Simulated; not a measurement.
## W: single-point calculation

System: W (Im-3m, 1 atom in the cell).
Method: DFT, r2SCAN, plane waves, PAW, no spin polarisation.

The structure derives from an entry of the Crystallography Open Database. Figures and captions count atoms from 1; the log counts them from 0 in places.

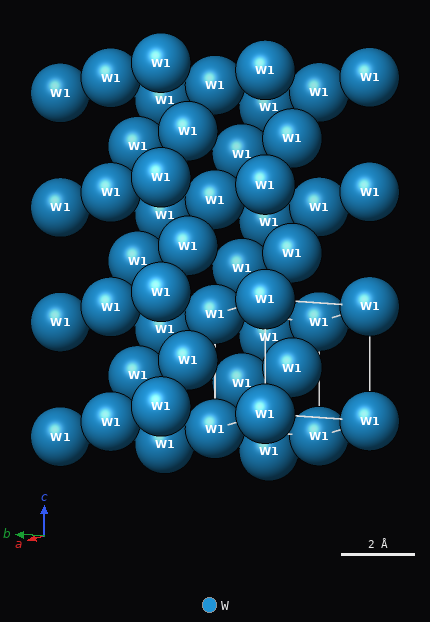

*The input geometry (spheres-only view of the cell 2 times as large as that of the calculation, set on its symmetry axes, repeated 2 × 2 × 3, seen at an oblique angle; atoms are numbered from 1 in the order of the input).*

## Results in brief

| quantity | value |
| --- | --- |
| outcome | converged |
| space group (tolerance 0.01 Å) | Im-3m (229) |
| electrons treated | 14 |
| free energy | −10397.2909 eV |
| Fermi energy | 21.803 eV |
| pressure | −8.22 GPa |
| largest force (length of the vector) | under 0.001 eV/Å |
| hardware | 1 thread of Intel Xeon @ 2.50GHz (Skylake/Cascade Lake), 128 GiB of memory available, shared host |
| wall time | 1.5 s |
| peak memory | 0.45 GiB |

## Remarks

Settings chosen away from the usual ones: kpoints.mp_grid.shift set to [0.5, 0.5, 0.5] (from [0, 0, 0]). Spin–orbit coupling is left out, which matters for W. The cell is under a tension of 8.2 GPa at this level, so it is not at its equilibrium volume.

## Input
```yaml
crystal:
  lattice:
    - [-1.59937906, 1.59937906, 1.59937906]
    - [1.59937906, -1.59937906, 1.59937906]
    - [1.59937906, 1.59937906, -1.59937906]
  atoms:
    - { symbol: W, position: [0.0, 0.0, 0.0] }
  symmetry: { tolerance: 0.0003 }
kpoints:
  mp_grid: { grid: [8, 8, 8], shift: [0.5, 0.5, 0.5] }
magnetization:
  spin_polarized: false
scf:
  occupations: { method: fermi_dirac }
hamiltonian:
  pseudopotentials: { kind: paw }
  xc: r2scan
basis:
  ecutwfc: 500
output:
  forces: true
  stress: true
  eigenvalues: true
```

Launch command:
```bash
dft run input.yaml --threads 1 --pin off --max-ram 2560MiB --backend cpu --events-out ev --progress --plain --runs-dir out
```

## Output
```
Engine: dft, x86_64-unknown-linux-gnu
Pseudopotentials: kind: paw
Pseudopotential: W, paw, valence charge 14, recommended cutoff 500 eV (meta_gga), W.paw
Functional definition: r2SCAN
  parameter k0 = 0.174
  parameter k1 = 0.065
  parameter a1 = 4.9479
  exchange = r2scan_x(k0 = k0, k1 = k1, a1 = a1)
  correlation = r2scan_c
Crystal: 1 atoms, lattice volume = 16.365 Å³
Basis set: ecut = 500 eV, 429 PW (Γ), exchange–correlation on 96×96×96 points (64 copies of the dense FFT grid, shifted against one another)
Bands: 11, of which v1, the nominal top of the filled ones, is band 7 counted from 1 (6 counted from 0)
Symmetry: 48 space group operations
Space group: Im-3m (ITA 229), of the structure as read, at distance tolerance 7.6e-4 Å
k-points: 26 of 512
Non-local potential: W, projectors of the file, l = 0: 3, l = 1: 2, l = 2: 2, l = 3: 1
PAW form: soft (Blöchl's): semilocal exchange-correlation on the pseudo side does not see the compensation charge
PAW frozen core: W, regenerated for the run's functional (the file was generated under x = pbe(κ = 0.804, μ = 0.2195149727645171), c = pbe(β = 0.06672455060314922))
PAW one-centre angular grid: W, 590 points (default); XC on 160 Gauss nodes
Initial density: superposition of atomic densities (neutral atoms: chi_scale 0, normalization atom), corrected by the library's trained network
Initial wavefunctions: pseudopotential atomic-orbital guess
Functional: x = r2scan, c = r2scan; τ floored in thin density (d = 2e-4 eV/Å³)
SCF iter   1: F=—  HF=-10397.275737 eV  |F-HF|=—  |Δ(HF+E_count)|=         —  Δρ=5.83e-3  dr2=1.62e-3  dr2_τ=4.80e-2  ethr=1.77e-3  ⟨swp⟩=5.0  Hψ=1651  notcnv=0
preconditioner: auto → none  [insulator: Δε(μ)=0.228 eV  Ē_g=9.221 eV  σ=0.100 eV  W_gap=0.51  n_scr=0 (ndim 8)  ℏωp=22.5 eV  f_vac=0.000  D(μ)=0.61/eV (n_scr^D=0)  ε∞_Penn≈6.9]
SCF iter   2: F=—  HF=-10397.290297 eV  |F-HF|=—  |Δ(HF+E_count)|=   1.46e-2  Δρ=3.46e-3  dr2=4.78e-4  dr2_τ=1.30e-4  ethr=1.16e-5  ⟨swp⟩=2.1  Hψ=657  notcnv=0
SCF iter   3: F=—  HF=-10397.290892 eV  |F-HF|=—  |Δ(HF+E_count)|=   5.95e-4  Δρ=4.28e-4  dr2=1.33e-5  dr2_τ=1.02e-5  ethr=3.42e-6  ⟨swp⟩=3.0  Hψ=456  notcnv=0
SCF iter   4: F=—  HF=-10397.290887 eV  |F-HF|=—  |Δ(HF+E_count)|=   4.67e-6  Δρ=1.09e-4  dr2=5.18e-7  dr2_τ=3.63e-7  ethr=9.49e-8  ⟨swp⟩=3.0  Hψ=484  notcnv=0
iter 5 did not close the SCF: its close was put off for the readings that it lacked (scf_convergence_deferred on its scf_iter line)
SCF iter   5: F=-10397.290888 eV  HF=-10397.290888 eV  |F-HF|=9.85e-9  |Δ(HF+E_count)|=   2.68e-7  Δρ=2.89e-5  dr2=3.57e-8  dr2_τ=9.48e-9  ethr=3.70e-9  ⟨swp⟩=2.0  Hψ=430  notcnv=0
SCF iter   6: F=-10397.290888 eV  HF=-10397.290888 eV  |F-HF|=3.04e-10  |Δ(HF+E_count)|=   1.10e-8  Δρ=3.88e-6  dr2=6.76e-10  dr2_τ=2.84e-10  ethr=2.55e-10  ⟨swp⟩=3.0  Hψ=909  notcnv=0
SCF 1 converged in 6 iterations: F = -10397.290888 eV  dr2 = 6.76e-10
  greatest PAW one-centre occupation: 0.999 electrons in one spin orbital (limit 2), on the W atom at site 0 (counted from 0), in its partial waves of l = 0
```

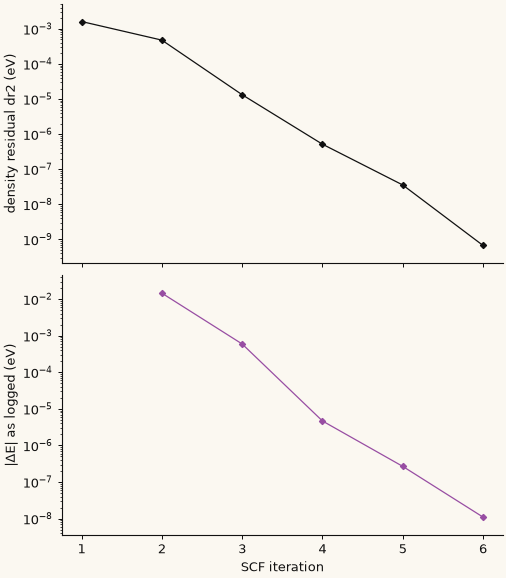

*Convergence of the self-consistent field: density residual dr2 and size of the energy change against the SCF iteration.*

The residual falls at every step.

```
SCF converged after 6 iterations
Free energy (F): -10397.290888 eV
Harris-Foulkes:  -10397.290888 eV  (|F-HF|=3.04e-10)
Internal energy: -10397.271593 eV  (E = F + TS)
E sigma→0 (E₀):  -10397.281240 eV
Entropy (-TS):   -0.019295 eV (-19.295 meV/atom)
Fermi energy:    21.803369 eV
--- Per-component energies (eV) ---
  E_band       = -107.006506
  E_kinetic    = 449.300146
  E_local      = -621.111604  (includes V_loc(G=0)·N_el)
  E_nonlocal   = 0.758076
  E_hartree    = 221.476109
  E_xc         = -248.638804
  E_vxc        = -259.270944  (∫ρ·V_xc dr)
  E_paw        = -8592.982013  (= ΣΔE_a)
  E_vpaw       = -132.989888  (= ΣTr[D̂ρ^β])
  E_aug_tail   = -0.000046  (compensation charges beyond the density's cutoff)
  E_vtau       = 13.355525  (kinetic-family band-sum trace: ∫τ·v_τ [+ j·A + Jᵃ·Aᵃ] dr)
  E_ewald      = -1605.485508
  E_core_change = -0.587949  (= ΣΔE_core)
  E_smearing   = -0.019295  (= −TS)
  E_closure    = 0.000000  (closes the sum)
  Σ components = -10397.290888   (vs F -10397.290888, Δ=0.00e0)
--- Forces (eV/Å), atoms counted from 1 ---
  atom   1  W     -0.00000000    -0.00000000    -0.00000000
  max |Σ_I F_I| component: 3.70e-32 eV/Å
--- Stress (GPa, compression-positive) ---
       -8.224473      -0.000000       0.000000
       -0.000000      -8.224473       0.000000
       -0.000000       0.000000      -8.224473
  P = ⅓ Tr σ = -8.2245 GPa (-82.245 kbar)
--- Band table (eV; the first three rows and the last of 26) ---
  k-point 0: bands = ["-54.3989", "-17.6777", "-17.4131", "-17.4131", "12.8074", "19.8782", "19.8782", "21.7090", "23.8345", "23.8345", "37.4556"]
  k-point 1: bands = ["-54.3563", "-18.0738", "-17.5657", "-17.4203", "14.5267", "18.9720", "19.3242", "23.5810", "23.9677", "24.2897", "37.3118"]
  k-point 2: bands = ["-54.3134", "-18.4286", "-17.7398", "-17.4277", "15.6573", "18.2788", "20.0989", "23.9959", "24.7467", "26.8128", "34.4230"]
  k-point 25: bands = ["-54.2083", "-18.2459", "-18.2120", "-18.2120", "16.1086", "16.1895", "25.4026", "25.4026", "26.3900", "28.8209", "31.7272"]
```
